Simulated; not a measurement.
# Free carriers and the phonons of GaAs (F-43m)

Aim: how far do free carriers move the optical modes of GaAs (F-43m)?

Program: an electronic-structure code. Level of theory: DFT LDA, scalar-relativistic, plane waves, PAW; PAW set soft_1. Results are calculated unless marked as measured.

**1. Set-up**

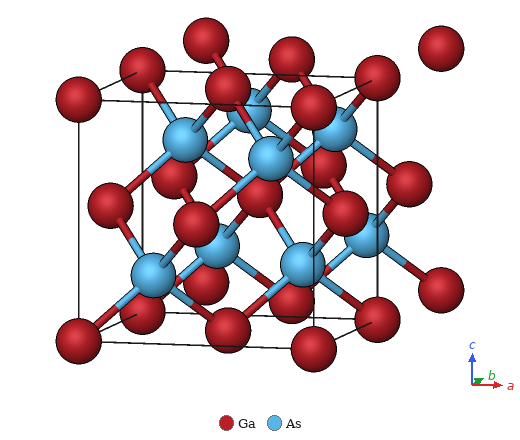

The cell as given, slightly off an axis (gallium red, arsenic blue). 1×2×1 cells are drawn. This picture shows the conventional cell, with its axes. Bonds to atoms that aren't drawn are left out. Some periodic images of atoms are drawn too.

**2. Bringing the structure to rest**

The cell and atoms are relaxed, since residual forces and stress would shift the frequencies.

File input.yaml:

```yaml
crystal:
  lattice:
    - [0.0, 2.82685, 2.82685]
    - [2.82685, 0.0, 2.82685]
    - [2.82685, 2.82685, 0.0]
  atoms:
    - { symbol: Ga, position: [0.0, 0.0, 0.0] }
    - { symbol: As, position: [0.75, 0.75, 0.75] }
kpoints:
  mp_grid: { grid: [12, 12, 12] }
hamiltonian:
  xc: lda
  pseudopotentials: { kind: paw, paw: { folder: soft_1 }, xc_functional: pbe }
scf:
  occupations: { method: gaussian, width: 0.01 }
output:
  forces: true
  stress: true
  eigenvalues: true
  write_density: true
  write_potential: true
  elf: true
  volumetric_format: npy
relax:
  adjacent_minimum: "off"
  f_tol: 0.005
  max_steps: 80
  cell: { stress_tol: 0.05 }
```

The run is started by

```sh
$ dft run input.yaml --threads 8 --pin off --max-ram 16384MiB --backend cpu --events-out ev --progress --plain --runs-dir out
```

Numbers of over 12 decimals in the logs are rounded to 6 here.

Log:

```text
Engine: dft, x86_64-unknown-linux-gnu
Pseudopotentials: kind: paw
Pseudopotential: Ga, paw, valence charge 13, recommended cutoff 420 eV (normal), soft_1/Ga.paw
Pseudopotential: As, paw, valence charge 15, recommended cutoff 420 eV (normal), soft_1/As.paw
Functional definition: SPW92
  exchange = slater_x
  correlation = pw_c
Crystal: 2 atoms, lattice volume = 45.179 Å³
Basis set: ecut = 420 eV, 893 PW (Γ)
Bands: 18, of which v1, the nominal top of the filled ones, is band 14 counted from 1 (13 counted from 0)
Symmetry: 24 space group operations
Space group: F-43m (ITA 216), of the structure as read, at distance tolerance 3.6e-5 Å
k-points: 72 of 1728 (time reversal used)
Non-local potential: Ga, projectors of the file, l = 0: 2, l = 1: 2, l = 2: 3, l = 3: 1
Non-local potential: As, projectors of the file, l = 0: 2, l = 1: 2, l = 2: 3, l = 3: 1
PAW form: soft (Blöchl's): semilocal exchange-correlation on the pseudo side does not see the compensation charge
PAW frozen core: Ga, regenerated for the run's functional, and the local potential with it (the file was generated under x = pbe(κ = 0.804, μ = 0.219515), c = pbe(β = 0.066725))
PAW frozen core: As, regenerated for the run's functional, and the local potential with it (the file was generated under x = pbe(κ = 0.804, μ = 0.219515), c = pbe(β = 0.066725))
PAW one-centre angular grid: Ga, 590 points (default); XC on 64 Gauss nodes
PAW one-centre angular grid: As, 590 points (default); XC on 64 Gauss nodes
Initial density: superposition of atomic densities (chi_scale 0.1, normalization cell, long waves kept (reshape's long-wave potential 0.00 eV rms))
Initial wavefunctions: pseudopotential atomic-orbital guess
Functional: x = slater, c = lda
SCF iter   1: F=—  HF=-8481.449951 eV  |F-HF|=—  |Δ(HF+E_count)|=         —  Δρ=4.16e-2  dr2=4.85e-1  ethr=3.10e-3  ⟨swp⟩=6.0  Hψ=6237  notcnv=0
preconditioner: auto → none  [insulator: Δε(μ)=0.359 eV  Ē_g=15.753 eV  σ=0.010 eV  W_gap=1.00  n_scr=14 (ndim 8)  ℏωp=23.4 eV  f_vac=0.001  D(μ)=0.00/eV (n_scr^D=0)  ε∞_Penn≈3.2]
SCF iter   2: F=—  HF=-8481.324398 eV  |F-HF|=—  |Δ(HF+E_count)|=   1.26e-1  Δρ=1.71e-2  dr2=7.67e-2  ethr=1.73e-3  ⟨swp⟩=2.0  Hψ=2160  notcnv=0
SCF iter   3: F=—  HF=-8481.305896 eV  |F-HF|=—  |Δ(HF+E_count)|=   1.85e-2  Δρ=5.67e-3  dr2=7.50e-3  ethr=2.74e-4  ⟨swp⟩=2.2  Hψ=2253  notcnv=0
SCF iter   4: F=—  HF=-8481.299853 eV  |F-HF|=—  |Δ(HF+E_count)|=   6.04e-3  Δρ=1.02e-3  dr2=1.69e-4  ethr=2.68e-5  ⟨swp⟩=2.9  Hψ=2371  notcnv=0
SCF iter   5: F=—  HF=-8481.299863 eV  |F-HF|=—  |Δ(HF+E_count)|=   1.03e-5  Δρ=2.03e-4  dr2=1.96e-5  ethr=6.05e-7  ⟨swp⟩=2.0  Hψ=2585  notcnv=0
SCF iter   6: F=—  HF=-8481.299857 eV  |F-HF|=—  |Δ(HF+E_count)|=   6.73e-6  Δρ=6.17e-5  dr2=1.02e-6  ethr=7.01e-8  ⟨swp⟩=2.0  Hψ=2469  notcnv=0
SCF iter   7: F=—  HF=-8481.299856 eV  |F-HF|=—  |Δ(HF+E_count)|=   2.68e-7  Δρ=1.49e-5  dr2=3.93e-8  ethr=3.57e-10  ⟨swp⟩=9.4  Hψ=11392  notcnv=0
SCF iter   8: F=-8481.299856 eV  HF=-8481.299856 eV  |F-HF|=5.36e-9  |Δ(HF+E_count)|=   1.77e-8  Δρ=3.41e-6  dr2=2.38e-9  ethr=1.40e-10  ⟨swp⟩=8.1  Hψ=8126  notcnv=0
SCF 1 converged in 8 iterations: F = -8481.299856 eV  dr2 = 2.38e-9
  greatest PAW one-centre occupation: 0.999 electrons in one spin orbital (limit 2), on the As atom at site 1 (counted from 0), in its partial waves of l = 2
relax step   1: F+E_penalty+E_count = -8481.29985633 eV  Δ(F+E_penalty+E_count) = +0.000e0 eV  max|allowed force component| = 2.530e-18 eV/Å  Δτ_max = 0.0000 Å  P = -1.878 GPa  Ω = 45.179 Å³  (8 SCF iters, dr2 threshold 1.00e-7 eV, accepted)
Crystal: 2 atoms, lattice volume = 44.191 Å³
Basis set: ecut = 420 eV, 869 PW (Γ)
Initial density: handed on by an earlier stage of this run
Initial wavefunctions: those handed on with the density
iter 1 solved again at ethr=1.98e-6 eV; its pass at ethr=3.10e-3 eV (dr2=5.55e-4 eV) is discarded
SCF iter   1: F=—  HF=-8481.307146 eV  |F-HF|=—  |Δ(HF+E_count)|=         —  Δρ=1.03e-3  dr2=5.48e-4  ethr=1.98e-6  ⟨swp⟩=2.1  Hψ=8613  notcnv=0
preconditioner: auto → none  [insulator: Δε(μ)=0.456 eV  Ē_g=15.581 eV  σ=0.010 eV  W_gap=1.00  n_scr=14 (ndim 8)  ℏωp=23.7 eV  f_vac=0.064  D(μ)=0.00/eV (n_scr^D=0)  ε∞_Penn≈3.3]
SCF iter   2: F=—  HF=-8481.307003 eV  |F-HF|=—  |Δ(HF+E_count)|=   1.43e-4  Δρ=4.15e-4  dr2=7.22e-5  ethr=1.96e-6  ⟨swp⟩=2.1  Hψ=1523  notcnv=0
SCF iter   3: F=—  HF=-8481.306990 eV  |F-HF|=—  |Δ(HF+E_count)|=   1.22e-5  Δρ=1.22e-4  dr2=3.44e-6  ethr=2.58e-7  ⟨swp⟩=2.0  Hψ=2240  notcnv=0
SCF iter   4: F=—  HF=-8481.306988 eV  |F-HF|=—  |Δ(HF+E_count)|=   2.21e-6  Δρ=2.97e-5  dr2=2.24e-7  ethr=1.23e-8  ⟨swp⟩=2.0  Hψ=2304  notcnv=0
SCF iter   5: F=-8481.306988 eV  HF=-8481.306988 eV  |F-HF|=5.42e-8  |Δ(HF+E_count)|=   5.03e-8  Δρ=1.10e-5  dr2=4.57e-8  ethr=7.14e-10  ⟨swp⟩=8.9  Hψ=9453  notcnv=0
SCF 2 converged in 5 iterations: F = -8481.306988 eV  dr2 = 4.57e-8
relax step   2: F+E_penalty+E_count = -8481.30698825 eV  Δ(F+E_penalty+E_count) = -7.132e-3 eV  max|allowed force component| = 1.214e-17 eV/Å  Δτ_max = 0.0000 Å  P = -0.351 GPa  Ω = 44.191 Å³  energy of the carried Pulay correction = +1.564e-4 eV  (5 SCF iters, dr2 threshold 2.00e-7 eV, accepted)
Crystal: 2 atoms, lattice volume = 43.970 Å³
iter 1 solved again at ethr=1.04e-7 eV; its pass at ethr=3.10e-3 eV (dr2=2.92e-5 eV) is discarded
SCF iter   1: F=—  HF=-8481.307264 eV  |F-HF|=—  |Δ(HF+E_count)|=         —  Δρ=2.38e-4  dr2=2.89e-5  ethr=1.04e-7  ⟨swp⟩=2.1  Hψ=7558  notcnv=0
preconditioner: auto → none  [insulator: Δε(μ)=0.493 eV  Ē_g=15.597 eV  σ=0.010 eV  W_gap=1.00  n_scr=14 (ndim 8)  ℏωp=23.8 eV  f_vac=0.064  D(μ)=0.00/eV (n_scr^D=0)  ε∞_Penn≈3.3]
SCF iter   2: F=—  HF=-8481.307257 eV  |F-HF|=—  |Δ(HF+E_count)|=   7.19e-6  Δρ=9.64e-5  dr2=3.85e-6  ethr=1.03e-7  ⟨swp⟩=2.5  Hψ=1856  notcnv=0
SCF iter   3: F=—  HF=-8481.307256 eV  |F-HF|=—  |Δ(HF+E_count)|=   5.61e-7  Δρ=3.27e-5  dr2=2.39e-7  ethr=1.38e-8  ⟨swp⟩=3.0  Hψ=2713  notcnv=0
SCF iter   4: F=-8481.307256 eV  HF=-8481.307256 eV  |F-HF|=5.57e-9  |Δ(HF+E_count)|=   1.64e-7  Δρ=7.29e-6  dr2=1.45e-8  ethr=7.14e-10  ⟨swp⟩=9.3  Hψ=9871  notcnv=0
SCF 3 converged in 4 iterations: F = -8481.307256 eV  dr2 = 1.45e-8
  Residual-converged pass: ⟨swp⟩=1.1  Hψ=1589  notcnv=0  max |occ|·‖R‖ = 7.0e-9 eV (tolerance 1.0e-8 eV)  dr2=1.45e-8  dr2_onsite=7.15e-9  max |Δocc| = 7.7e-274
relax step   3: F+E_penalty+E_count = -8481.30725582 eV  Δ(F+E_penalty+E_count) = -2.676e-4 eV  max|allowed force component| = 4.626e-18 eV/Å  Δτ_max = 0.0000 Å  P = +0.018 GPa  Ω = 43.970 Å³  energy of the carried Pulay correction = +1.920e-4 eV  (4 SCF iters, dr2 threshold 2.00e-7 eV, accepted)
Initial wavefunctions: pseudopotential atomic-orbital guess (no wavefunctions were taken with the density)
iter 1 solved again at ethr=2.86e-7 eV; its pass at ethr=3.10e-3 eV (dr2=8.00e-5 eV) is discarded
SCF iter   1: F=—  HF=-8481.307065 eV  |F-HF|=—  |Δ(HF+E_count)|=         —  Δρ=2.67e-5  dr2=1.27e-7  ethr=2.86e-7  ⟨swp⟩=3.0  Hψ=9577  notcnv=0
preconditioner: auto → none  [insulator: Δε(μ)=0.492 eV  Ē_g=15.594 eV  σ=0.010 eV  W_gap=1.00  n_scr=14 (ndim 8)  ℏωp=23.8 eV  f_vac=0.067  D(μ)=0.00/eV (n_scr^D=0)  ε∞_Penn≈3.3]
SCF iter   2: F=—  HF=-8481.307065 eV  |F-HF|=—  |Δ(HF+E_count)|=   5.45e-7  Δρ=1.83e-5  dr2=6.26e-8  ethr=4.55e-10  ⟨swp⟩=2.1  Hψ=2173  notcnv=0
SCF iter   3: F=—  HF=-8481.307065 eV  |F-HF|=—  |Δ(HF+E_count)|=  2.91e-10  Δρ=2.28e-6  dr2=1.79e-9  ethr=2.24e-10  ⟨swp⟩=2.0  Hψ=1890  notcnv=0
SCF iter   4: F=—  HF=-8481.307065 eV  |F-HF|=—  |Δ(HF+E_count)|=   5.10e-9  Δρ=1.07e-6  dr2=2.67e-10  ethr=6.41e-12  ⟨swp⟩=2.0  Hψ=2307  notcnv=0
SCF iter   5: F=-8481.307065 eV  HF=-8481.307065 eV  |F-HF|=7.28e-12  |Δ(HF+E_count)|=  9.82e-11  Δρ=2.33e-7  dr2=1.71e-11  ethr=1.00e-12  ⟨swp⟩=4.1  Hψ=6904  notcnv=0
SCF 4 converged in 5 iterations: F = -8481.307065 eV  dr2 = 1.71e-11
relax step   4: F+E_penalty+E_count = -8481.30706505 eV  Δ(F+E_penalty+E_count) = +1.908e-4 eV  max|allowed force component| = 5.891e-18 eV/Å  Δτ_max = 0.0000 Å  P = +0.017 GPa  Ω = 43.970 Å³  stress off target by 1.69e-2 GPa  SCF on the basis re-selected at this cell (its energy is not comparable with the rows above)  (5 SCF iters)
basis re-selected at this cell: Δ(F+E_penalty+E_count) = +1.908e-4 eV, ΔP = -0.001 GPa vs the last step (what re-selecting the basis moved, of the pressure what is left beyond the Pulay correction that the steps carried, after the strain that the cell walked since its last selection, with what the two solves' SCF thresholds leave and, on support functions, any second-order correction that the steps lacked; it is no m [...]
SCF converged after 5 iterations
Free energy (F): -8481.307065 eV
Harris-Foulkes:  -8481.307065 eV  (|F-HF|=7.28e-12)
Internal energy: -8481.307065 eV  (E = F + TS)
E sigma→0 (E₀):  -8481.307065 eV
Fermi energy:    8.222183 eV
--- Per-component energies (eV) ---
  E_band       = -322.453385
  E_kinetic    = 211.345200
  E_local      = -3627.653570  (includes V_loc(G=0)·N_el)
  E_nonlocal   = -481.089220
  E_hartree    = 2116.957871
  E_xc         = -133.899511
  E_vxc        = -131.202580  (∫ρ·V_xc dr)
  E_paw        = -3847.518827  (= ΣΔE_a)
  E_vpaw       = -527.768641  (= ΣTr[D̂ρ^β])
  E_aug_tail   = -0.000221  (compensation charges beyond the density's cutoff)
  E_ewald      = -2723.252497
  E_core_change = 3.803710  (= ΣΔE_core)
  E_smearing   = -0.000000  (= −TS)
  E_closure    = 0.000000  (closes the sum)
  Σ components = -8481.307065   (vs F -8481.307065, Δ=0.00e0)
--- Forces (eV/Å), atoms counted from 1 ---
  atom   1  Ga    -0.00000000    -0.00000000    -0.00000000
  atom   2  As     0.00000000     0.00000000    -0.00000000
  max |Σ_I F_I| component: 8.38e-18 eV/Å
--- Stress (GPa, compression-positive) ---
        0.016942      -0.000000      -0.000000
       -0.000000       0.016942       0.000000
        0.000000       0.000000       0.016942
  P = ⅓ Tr σ = 0.0169 GPa (0.169 kbar)
--- Band table (eV; the first three rows and the last of 72) ---
  k-point 0: bands = [... 10 lower, -5.0030, 7.9759, 7.9759, 7.9759, 8.4682, 11.6729, 11.6729, 11.6729]
  k-point 1: bands = [... 10 lower, -4.9180, 6.7243, 7.8566, 7.8566, 9.3254, 11.8268, 11.8481, 11.8481]
  k-point 2: bands = [... 10 lower, -4.6704, 5.1886, 7.5776, 7.5776, 9.5749, 12.2376, 12.2376, 12.6382]
  k-point 71: bands = [... 10 lower, -2.3288, 1.1766, 4.2924, 4.4830, 12.6303, 12.6404, 13.3673, 13.9476]
--- Relaxed structure (3 steps of the walk, 3 accepted, 1 SCFs on fresh bases) ---
  F+E_penalty+E_count = -8481.30706505 eV   max|allowed force component| = 5.891e-18 eV/Å   (the final SCF, on the basis selected at the relaxed cell)
  cell:  # Å, volume = 43.9695 Å³
    - [0, 2.801392, 2.801392]
    - [2.801392, 0, 2.801392]
    - [2.801392, 2.801392, 0]
  atoms:
    - { symbol: Ga, position: [0, 0, 0] }
    - { symbol: As, position: [0.750000, 0.750000, 0.750000] }
```

Run time: 4 s. Hardware: 8 threads of AMD EPYC 7B13 (Zen 3), shared host; peak memory 0.54 GiB.

Step by step:

```
step  energy less that of the first step (eV)  largest force component (eV/Å)  pressure (GPa)  volume (Å³)
   1                                   0.0000                          0.0000           -1.88        45.18
   2                                  -0.0071                          0.0000           -0.35        44.19
   3                                  -0.0074                          0.0000            0.02        43.97
  4*                                  -0.0072                          0.0000            0.02        43.97
```

Relaxation steps marked * repeat the geometry before them on a plane-wave basis chosen anew for their cell, so energy and pressure can jump there.

Forces are held to the 24 operations that the run works with; a distortion that breaks them can't arise in this run.

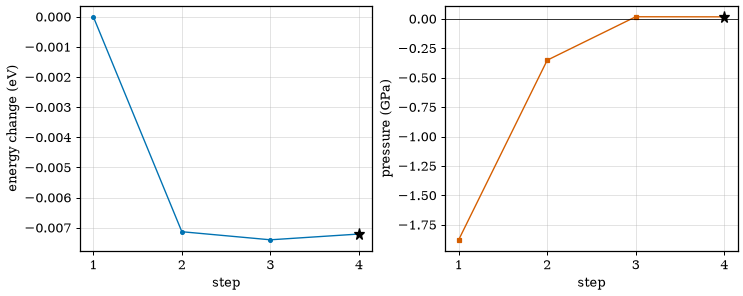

Energy and pressure along the relaxation. Stars mark steps on a basis chosen anew.

```
conventional cell, symmetrised  before  after  change
                         a (Å)   5.654  5.603  -0.9 %
                         b (Å)   5.654  5.603  -0.9 %
                         c (Å)   5.654  5.603  -0.9 %
              volume (Å³/atom)   22.59  21.98  -2.7 %
```

Final coordinates:

```xyz
2
Lattice="0.0000 2.8014 2.8014 2.8014 0.0000 2.8014 2.8014 2.8014 0.0000" Properties=species:S:1:pos:R:3 pbc="T T T"
Ga    0.0000    0.0000    0.0000
As    4.2021    4.2021    4.2021
```

This step gave:

```yaml
pressure: 0.01694 GPa
gap_on_the_k_mesh: 0.4923 eV
volume_per_atom: 21.98 Å³
```

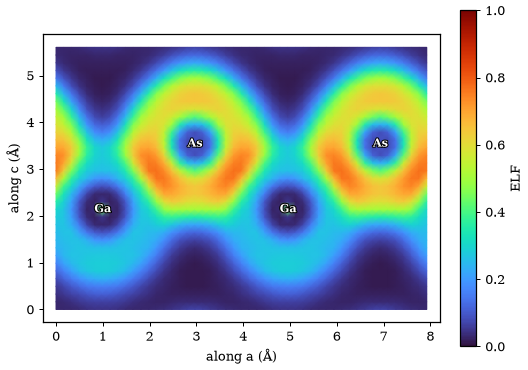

ELF in the ac plane of a cell with a along [110], b along [-110] and c along [001] of the cube at fractional y = 0.000, with atoms of Ga and As within 0.2 Å of it. It is the smooth field of the valence electrons, not physical close to the nuclei. The map starts off the cell's origin, so that atoms lie inside it.

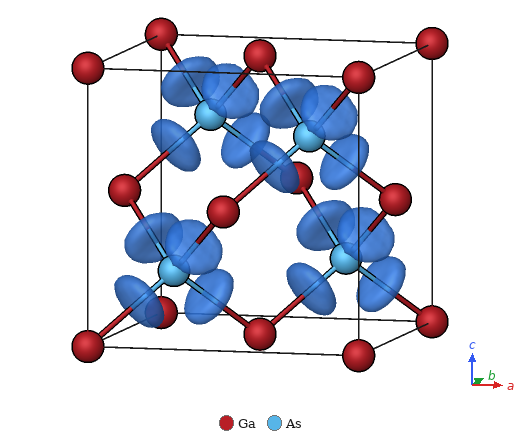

Surface of ELF = 0.69. Bonds to atoms that aren't drawn are left out.

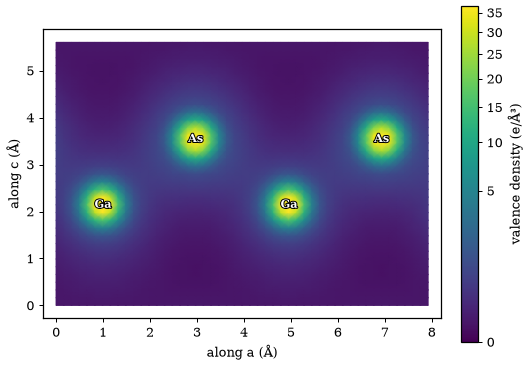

Valence density in the ac plane of a cell with a along [110], b along [-110] and c along [001] of the cube at fractional y = 0.000, with atoms of Ga and As within 0.2 Å of it. It is the smooth field of the valence electrons, not physical close to the nuclei. The map starts off the cell's origin, so that atoms lie inside it. The colour scale is stretched toward low values.

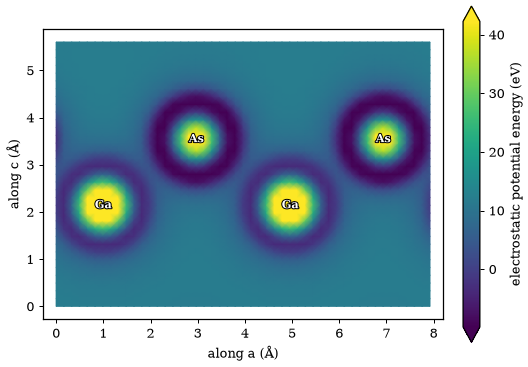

Electrostatic potential energy in the ac plane of a cell with a along [110], b along [-110] and c along [001] of the cube at fractional y = 0.000, with atoms of Ga and As within 0.2 Å of it. With pseudopotentials it is smooth inside the atoms' cores, unlike the true potential. The map starts off the cell's origin, so that atoms lie inside it.

In this step the volume went from 22.59 to 21.98 Å³/atom.

**3. Tight relaxation**

Phonons need small forces and stress, so the relaxation is finished with tight tolerances on 12×12×12 k points.

input.yaml, the sections that differ from step 2:

```yaml
crystal:
  lattice:
    - [0.0, 2.8013923244, 2.8013923244]
    - [2.8013923244, 0.0, 2.8013923244]
    - [2.8013923244, 2.8013923244, 0.0]
  atoms:
    - { symbol: Ga, position: [0.0, 0.0, 0.0] }
    - { symbol: As, position: [0.75, 0.75, 0.75] }
scf:
  occupations: { method: fixed }
output:
  forces: true
  stress: true
  eigenvalues: true
relax:
  adjacent_minimum: "off"
  f_tol: 0.001
  max_steps: 60
  cell: { stress_tol: 0.01 }
# kpoints, hamiltonian: as in step 2
```

Log:

```text
[...]
Crystal: 2 atoms, lattice volume = 43.970 Å³
Basis set: ecut = 420 eV, 869 PW (Γ)
Bands: 18, of which v1, the nominal top of the filled ones, is band 14 counted from 1 (13 counted from 0)
Symmetry: 24 space group operations
[...]
k-points: 72 of 1728 (time reversal used)
[...]
k-point 71: bands = [... 10 lower, -2.3308, 1.1749, 4.2908, 4.4814, 12.6277, 12.6370, 13.3642, 13.9450]
--- Relaxed structure (2 steps of the walk, 2 accepted, 1 SCFs on fresh bases) ---
[...]
cell:  # Å, volume = 43.9776 Å³
    - [0, 2.801563, 2.801563]
    - [2.801563, 0, 2.801563]
    - [2.801563, 2.801563, 0]
  atoms:
    - { symbol: Ga, position: [0, 0, 0] }
    - { symbol: As, position: [0.750000, 0.750000, 0.750000] }
[key lines of the parts left out:]
SCF converged after 5 iterations
Free energy (F): -8481.307064 eV
Fermi energy:    7.973430 eV
P = ⅓ Tr σ = 0.0034 GPa (0.034 kbar)
```

It took 2.6 s on 8 threads; peak memory 0.52 GiB.

Little changed from the start: no atom moved by 0.005 Å and no cell edge by 0.1 %.

This step gave:

```
pressure          : 0.003407 GPa
gap on the k-mesh : 0.4909 eV
volume per atom   : 21.99 Å³
```

The forces vanish by symmetry and the pressure is 0.003 GPa, within the tolerances set. The cell now holds 21.99 Å³/atom.

**4. Ground state of a member: no carriers**

The cell of the neutral crystal is kept with no carriers. The bands are sampled on 30×30×30 points with Fermi-Dirac filling of 0.03 eV.

input.yaml, the sections that differ from step 3:

```yaml
crystal:
  lattice:
    - [0.0, 2.8015629883, 2.8015629883]
    - [2.8015629883, 0.0, 2.8015629883]
    - [2.8015629883, 2.8015629883, 0.0]
  atoms:
    - { symbol: Ga, position: [0.0, 0.0, 0.0] }
    - { symbol: As, position: [0.75, 0.75, 0.75] }
kpoints:
  mp_grid: { grid: [30, 30, 30] }
scf:
  occupations: { method: fermi_dirac, width: 0.03 }
# hamiltonian, output: as in step 3
# relax: removed
```

Log:

```text
[...]
Crystal: 2 atoms, lattice volume = 43.978 Å³
Basis set: ecut = 420 eV, 869 PW (Γ)
Bands: 18, of which v1, the nominal top of the filled ones, is band 14 counted from 1 (13 counted from 0)
Symmetry: 24 space group operations
[...]
k-points: 752 of 27000 (time reversal used)
[...]
SCF iter   1: F=—  HF=-8481.461299 eV  |F-HF|=—  |Δ(HF+E_count)|=         —  Δρ=4.24e-2  dr2=4.98e-1  ethr=3.10e-3  ⟨swp⟩=5.9  Hψ=65780  notcnv=0
[...]
SCF iter   8: F=-8481.307526 eV  HF=-8481.307526 eV  |F-HF|=4.23e-9  |Δ(HF+E_count)|=   1.78e-8  Δρ=3.23e-6  dr2=2.10e-9  ethr=1.32e-10  ⟨swp⟩=4.8  Hψ=52428  notcnv=0
SCF 1 converged in 8 iterations: F = -8481.307526 eV  dr2 = 2.10e-9
[...]
SCF converged after 8 iterations
Free energy (F): -8481.307526 eV
[...]
Internal energy: -8481.307526 eV  (E = F + TS)
E sigma→0 (E₀):  -8481.307526 eV
Entropy (-TS):   -0.000000 eV (-0.000 meV/atom)
Fermi energy:    8.268503 eV
[...]
--- Stress (GPa, compression-positive) ---
        0.013186      -0.000000      -0.000000
       -0.000000       0.013186       0.000000
       -0.000000       0.000000       0.013186
  P = ⅓ Tr σ = 0.0132 GPa (0.132 kbar)
--- Band table (eV; the first three rows and the last of 752) ---
  k-point 0: bands = [... 10 lower, -5.0044, 7.9731, 7.9731, 7.9731, 8.4642, 11.6703, 11.6703, 11.6703]
  k-point 1: bands = [... 10 lower, -4.9907, 7.5983, 7.9529, 7.9529, 8.7807, 11.6860, 11.7001, 11.7001]
  k-point 2: bands = [... 10 lower, -4.9498, 7.0232, 7.8949, 7.8949, 9.1692, 11.7547, 11.7854, 11.7854]
  k-point 751: bands = [... 10 lower, -2.3319, 1.1724, 4.2992, 4.4876, 12.4625, 12.5360, 13.5398, 14.0541]
```

Elapsed: 7.1 s, on 8 threads; peak memory 0.96 GiB; 51 s of CPU time.

The forces vanish by symmetry.

(Continued in part 2 of 2.)

[Logs are printed without paths, hosts, clocks, repeated set-up lines and the standing remarks that a program may print on its own settings, such as how far it seeks lower states.]

[Hosts, paths, dates, database ids (printed as entryN), source tags and the programs' standing remarks are cut or masked in the printed files.]
